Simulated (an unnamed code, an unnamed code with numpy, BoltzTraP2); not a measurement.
## AgCl: polar coupling, polarons and model mobilities

Aim: how strongly do carriers in AgCl couple to the lattice, and what mobility can be expected?

Main program and level: unnamed code; DFT PBEsol, scalar-relativistic, plane waves, PAW.

The database entry behind the starting cell lists a pressure of 8.6 GPa, so it need not match the best structure at ambient conditions.

## Step 1: The starting structure

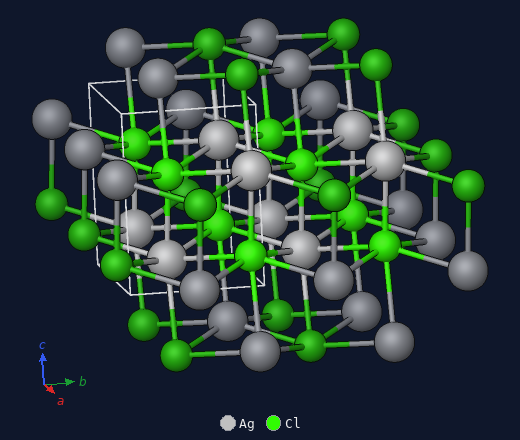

Start, viewed slightly off an axis; silver light grey, chlorine green. 2×2×1 cells are drawn. Some periodic images of atoms are drawn too.

## Step 2: Run at the given cell

The cell keeps its given size, so that the results do not carry the functional's error in volume. The ions relax in it.

The input, input.yaml:

```yaml
crystal:
  lattice:
    - [3.53, 0.0, 0.0]
    - [0.0, 4.011, 0.0]
    - [-0.972551, 0.0, 5.152009]
  atoms:
    - { symbol: Ag, position: [0.157, 0.25, 0.21] }
    - { symbol: Ag, position: [0.843, 0.75, 0.79] }
    - { symbol: Cl, position: [0.308, 0.25, 0.705] }
    - { symbol: Cl, position: [0.692, 0.75, 0.295] }
kpoints:
  mp_grid: { grid: [8, 8, 6] }
hamiltonian:
  xc: pbesol
scf:
  occupations: { method: gaussian, width: 0.02 }
output:
  forces: true
  stress: true
  eigenvalues: true
  populations: true
  write_density: true
  write_potential: true
  elf: true
  volumetric_format: npy
relax:
  adjacent_minimum: "off"
  f_tol: 0.001
  max_steps: 60
```

Run with:

```bash
dft run input.yaml --threads 2 --pin off --max-ram 5120MiB --backend cpu --events-out ev --progress --plain --runs-dir out
```

Numbers of over 12 decimals in the logs are rounded to 6 here.

Log:

```text
[...]
atoms:
    - { symbol: Ag, position: [0.139322, 0.250000, 0.200160] }
    - { symbol: Ag, position: [0.860678, 0.750000, 0.799840] }
    - { symbol: Cl, position: [0.326715, 0.250000, 0.726184] }
    - { symbol: Cl, position: [0.673285, 0.750000, 0.273816] }
--- Löwdin populations: 4 sites ---
  site symbol       q [e]
     0     Ag     18.4375
     1     Ag     18.4375
     2     Cl      7.4478
     3     Cl      7.4478
  spilling = 0.004412 (of n_electrons = 52.000000)
[key lines of the parts left out:]
SCF converged after 6 iterations
Free energy (F): -17167.509928 eV
Fermi energy:    10.848661 eV
P = ⅓ Tr σ = 4.2017 GPa (42.017 kbar)
```

Elapsed: 32 s, on 2 threads of Intel Xeon Platinum 8375C at 2.90GHz (Ice Lake), shared host; peak memory 0.56 GiB; 63 s of CPU time.

The steps of the relaxation:

```
step  energy less that of the first step (eV)  largest force component (eV/Å)
   1                                   0.0000                          0.8418
   2                                  -0.1053                          0.1348
   3                                  -0.1106                          0.0776
   4                                  -0.1141                          0.0034
   5                                  -0.1141                          0.0035
   6                                  -0.1141                          0.0009
```

Forces are held to the 4 operations that the run works with; a distortion that breaks them can't arise in this run.

The atoms that moved most (Å):

```
atom      dx     dy      dz  length
 Cl4  -0.045  0.000  -0.109   0.118
 Cl3   0.045  0.000   0.109   0.118
 Ag2   0.053  0.000   0.051   0.073
 Ag1  -0.053  0.000  -0.051   0.073
```

Final coordinates:

```xyz
4
Lattice="3.5300 0.0000 0.0000 0.0000 4.0110 0.0000 -0.9726 0.0000 5.1520" Properties=species:S:1:pos:R:3 pbc="T T T"
Ag    0.2971    1.0027    1.0312
Ag    2.2603    3.0082    4.1208
Cl    0.4471    1.0027    3.7413
Cl    2.1104    3.0082    1.4107
```

Numbers from this step:

* free energy: -17167.5099 eV
* pressure: 4.202 GPa
* energy per atom: -4291.8775 eV
* volume per atom: 18.24 Å³
* VBM k: -0.5, 0, -0.5
* CBM k: 0, 0, 0
* gap on the ground-state mesh: 0.6241 eV
* direct gap on the ground-state mesh: 2.280 eV

The relaxation ends 29 meV an atom lower, with a largest force component of 9.4e-4 eV/Å.

## Step 3: Effective masses

The curvature is taken from levels at small steps around each extremum, in 13 directions and at two step lengths.

The input, input.yaml:

```yaml
crystal:
  lattice:
    - [3.53, 0.0, 0.0]
    - [0.0, 4.011, 0.0]
    - [-0.972551, 0.0, 5.152009]
  atoms:
    - { symbol: Ag, position: [0.1393215049, 0.25, 0.200159531] }
    - { symbol: Ag, position: [0.8606784951, 0.75, 0.799840469] }
    - { symbol: Cl, position: [0.3267147774, 0.25, 0.7261836176] }
    - { symbol: Cl, position: [0.6732852226, 0.75, 0.2738163824] }
kpoints:
  mp_grid: { grid: [8, 8, 6] }
hamiltonian:
  xc: pbesol
scf:
  occupations: { method: gaussian, width: 0.01 }
  n_extra_bands: 10
output:
  eigenvalues: true
  eigenstates:
    kpoints:
      - [0.0, 0.0, 0.0]
      - [0.004494536, 0.0, -0.00123829]
      - [0.0, 0.005106964, 0.0]
      - [0.0, 0.0, 0.006559742]
      - [0.003178117, 0.003611169, -0.000875604]
      - [0.003178117, -0.003611169, -0.000875604]
      - [0.003178117, 0.0, 0.003762834]
      - [0.003178117, 0.0, -0.005514041]
      [... 151 more points cut here ...]
checkpoint:
  read: start.run
  write: ck
  compress: false
  write_wavefunctions: false
  write_every: 100000
```

Log:

```text
Warning: checkpoint.read: basis.xc_grid differs: saved 2, current 1 (points along each axis for each point of the dense box; where the key is left out runs that use forces, runs that use the stress, dielectric runs by a finite field, finite-displacement phonons, runs of phonons.displacement_patterns under a GGA or a meta-GGA, phonons by method: dfpt, dielectric runs by the response, runs on support functions, runs on [...]
[...]
--- Band table (eV; the first three rows and the last of 130) ---
  k-point 0: bands = [... 22 lower, 8.5221, 8.7818, 8.8705, 8.8810, 11.1607, 13.2167, 18.3084, 19.3398, ... 6 higher]
  k-point 1: bands = [... 22 lower, 8.4949, 8.7805, 8.9484, 9.1079, 11.7000, 13.4685, 18.2982, 19.0162, ... 6 higher]
  k-point 2: bands = [... 22 lower, 8.4257, 8.6748, 9.0974, 9.1846, 12.8852, 14.1098, 17.7443, 18.5664, ... 6 higher]
  k-point 129: bands = [... 22 lower, 8.5759, 8.5759, 9.1830, 9.1830, 14.2617, 14.2617, 18.2129, 18.2129, ... 6 higher]
[key lines of the parts left out:]
SCF converged after 2 iterations
Free energy (F): -17167.509929 eV
Fermi energy:    10.848663 eV
```

Elapsed: 8.5 s, on 2 threads; peak memory 0.53 GiB; 17 s of CPU time.

This step gave:

| Property | Result |
| --- | --- |
| gap | 0.6241 eV |
| least direct gap at the extrema | 2.280 eV |

Principal masses from central differences at 0.008 and 0.03 1/Å; none where several bands meet, where no mass tensor could be fitted or where the gap at the point is too small for a parabola. Band extrema:

```
      band  point    k1  k2    k3  valleys in the zone  degeneracy  E - E_VBM (eV)  direct gap there (eV)  m1 (m_e)  m2 (m_e)  m3 (m_e)  DOS mass of one valley (m_e)  conductivity mass (m_e)  non-parabolicity (1/eV)
conduction      Γ     0   0     0                    1           1          0.6241                   2.28     0.234     0.235     0.293                         0.252                    0.251                        -
   valence      A  -0.5   0  -0.5                    1           1               0                   2.86     0.363     0.482      11.2                          1.25                     0.61                        -
   valence      Y  -0.5   0     0                    1           1         -0.0488                  3.917         -         -         -                             -                        -                        -
```

The refined gap is 0.624 eV, within a few meV of the value on the ground-state mesh.

## Step 4: Deformation potentials

Levels of different cells share no zero. Differences between bands need none; single edges are taken against the potential at the nuclei and a deep semicore band.

This step: DFT PBEsol, scalar-relativistic, plane waves, PAW (unnamed code with numpy post-processing).

This step gave:

| Property | Result |
| --- | --- |
| modulus for uniform scaling (Voigt) | 77.6 GPa |
| conduction volume potential | -3.896 eV, from the deepest semicore band |
| valence volume potential | -3.744 eV, from the deepest semicore band |
| longitudinal constants | 86.1, 98.2, 99.4 GPa, along x, y and z of the run's Cartesian frame, ions relaxed |
| effective acoustic potentials | 3.93, 4.3 eV, electrons and holes, as the scattering model takes them: the volume part, with a shear part where a uniaxial potential or b and d were obtained; below cubic symmetry the r.m.s. over the strain directions that were run, each counted once |
| volume deformation potential of the gap | -0.152 eV, dE_gap/dlnV |

Central differences at +-0.005; hydro per unit volume strain; mean over a degenerate set; potential at the nuclei: smooth potential under a Gaussian of 0.2 Å, mean over atoms; neither reference gives absolute potentials. Deformation, by row:

```
strain        band  point  kx (Å⁻¹)  ky (Å⁻¹)  kz (Å⁻¹)  dE/d(strain), from the electrostatic potential at the nuclei (eV)  the same from the deepest semicore band (eV)  lowest branch less the mean (eV)  highest branch less the mean (eV)
 hydro  conduction      Γ         0         0         0                                                              -3.64                                        -3.896                                 -                                  -
 hydro     valence      A     -0.89         0     0.442                                                             -3.488                                        -3.744                                 -                                  -
    xx  conduction      Γ         0         0         0                                                             -3.191                                        -3.493                                 -                                  -
    xx     valence      A     -0.89         0     0.442                                                             -5.241                                        -5.542                                 -                                  -
    yy  conduction      Γ         0         0         0                                                             -4.543                                        -4.635                                 -                                  -
    yy     valence      A     -0.89         0     0.442                                                             -4.823                                        -4.915                                 -                                  -
    zz  conduction      Γ         0         0         0                                                             -3.178                                        -3.554                                 -                                  -
    zz     valence      A     -0.89         0     0.442                                                             -0.406                                        -0.782                                 -                                  -
```

One per cent more volume, by uniform scaling, moves the gap of 0.62 eV by -2 meV.

## Step 5: Zone-centre phonons and dielectric response

Polar scattering is set by the two dielectric constants and the longitudinal optical modes, which linear response at the zone centre gives.

This step: DFT PBEsol, scalar-relativistic, plane waves, PAW (unnamed code).

input.yaml, the sections that differ from step 3:

```yaml
scf:
  occupations: { method: fixed }
output:
  eigenvalues: true
phonons:
  method: dfpt
  dielectric: true
  rigid_motions: translations
# crystal, kpoints, hamiltonian: as in step 3
# checkpoint: removed
```

Log:

```text
[...]
Crystal: 4 atoms, lattice volume = 72.946 Å³
Basis set: ecut = 420 eV, 1421 PW (Γ), exchange–correlation on 48×60×72 points (8 copies of the dense FFT grid, shifted against one another)
Bands: 32, of which v1, the nominal top of the filled ones, is band 26 counted from 1 (25 counted from 0)
Symmetry: 4 space group operations
k-points: 196 of 384 (irreducible under 1 space group operation, time reversal used)
[...]
optical modes at Γ + LO–TO along q̂ = [1.0000, 0.0000, 0.0000]:
      ω (cm⁻¹)  modes    IR ((D/Å)²/amu)
[...]
optical modes at Γ + LO–TO along q̂ = [0.0000, 1.0000, 0.0000]:
      ω (cm⁻¹)  modes    IR ((D/Å)²/amu)
[...]
optical modes at Γ + LO–TO along q̂ = [0.0000, 0.0000, 1.0000]:
      ω (cm⁻¹)  modes    IR ((D/Å)²/amu)
[...]
154.05      1             0.0000
        186.80      1             3.5931
        206.67      1             0.0000
        226.04      1             0.0000
[key lines of the parts left out:]
SCF converged after 9 iterations
Free energy (F): -17167.509928 eV
Fermi energy:    10.536628 eV
```

Wall time 3.4 min (2 threads); peak memory 2 GiB; 6.7 min of CPU time.

Numbers from this step:

```
point group : 2/m
```

ε∞:

```
 6.00  0.00 -0.26
 0.00  6.25  0.00
-0.26  0.00  5.99
```

ε₀ (ions relaxed, fixed cell):

```
12.48  0.00  1.48
 0.00 11.10  0.00
 1.48  0.00 12.68
```

Born charge (rows field, columns displacement) (e), principal values of the symmetric part by kind of site:

```
atom  atoms with these values    low  middle   high   mean
 Ag1                        2   1.32    1.42   1.48   1.41
 Cl3                        2  -1.48   -1.42  -1.32  -1.41
```

In full for Ag1:

```
 1.42  0.00 -0.08
 0.00  1.42  0.00
-0.08  0.00  1.38
```

Transverse modes. Infrared lines, with heights relative to the strongest:

```
position (cm⁻¹)  label  IR intensity ((D/A)^2/amu), degenerate modes summed, relative
             46     Ag                                                            0.0
             64     Bg                                                            0.0
             76     Ag                                                            0.0
            103     Bu                                                             79
            145     Au                                                             92
            151     Bu                                                            100
            154     Ag                                                            0.0
            207     Bg                                                            0.0
            226     Ag                                                            0.0
```

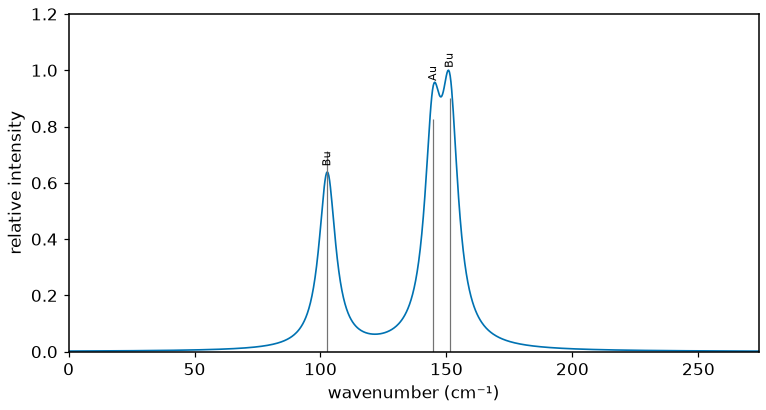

The infrared spectrum, broadened with Lorentzians of width 8 cm⁻¹; bars mark the lines.

No LO-TO term; unit eigenvectors of the mass-weighted matrix. The modes at Γ (shares of kinetic energy by element, %):

```
mode  frequency (cm⁻¹)  symmetry  Ag %  Cl %
   1               0.0         -    75    25
   2               0.0         -    75    25
   3               0.0         -    75    25
   4              45.6        Ag    89    11
   5              63.7        Bg    85    15
   6              75.6        Ag    92     8
   7             102.7        Bu    25    75
   8             144.7        Au    25    75
   9             151.3        Bu    25    75
  10             154.0        Ag    11    89
  11             206.7        Bg    15    85
  12             226.0        Ag     8    92
```

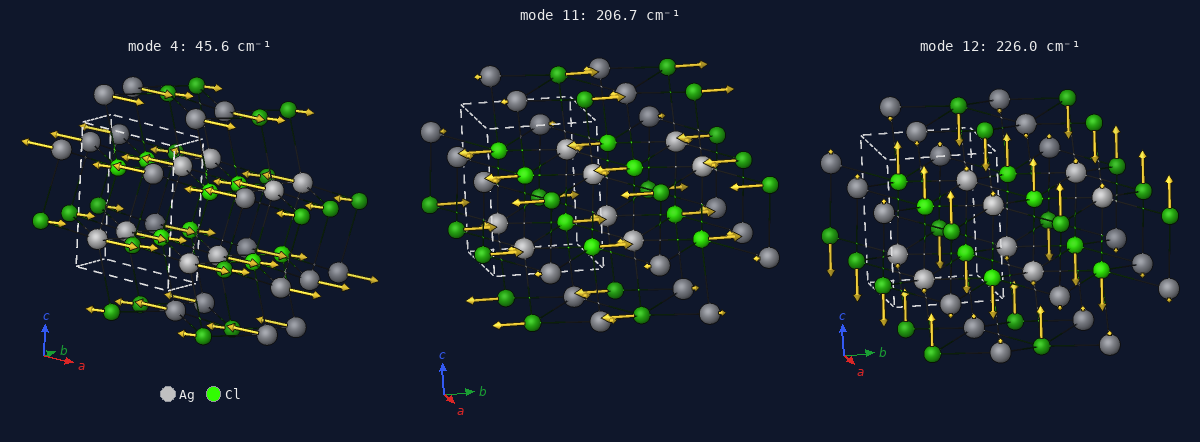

Displacement patterns of modes 4, 11 and 12 at Γ; arrows are exaggerated. 2×2×1 cells are drawn. Some periodic images of atoms are drawn too.

The ions raise the dielectric constant from 6.08 to 12.1, as means over the axes. At Γ itself the modes leave out the LO-TO term; with it the longitudinal polar modes lie above their transverse partners.

(Part 1 of 2 ends here.)

[Launcher and loader lines and one remark on files are left out of these logs.]

[Logs are printed without paths, hosts, clocks, repeated set-up lines and the standing remarks that a program may print on its own settings, such as how far it seeks lower states.]

[Hosts, paths, dates, database ids (printed as entryN), source tags and the programs' standing remarks are cut or masked in the printed files.]
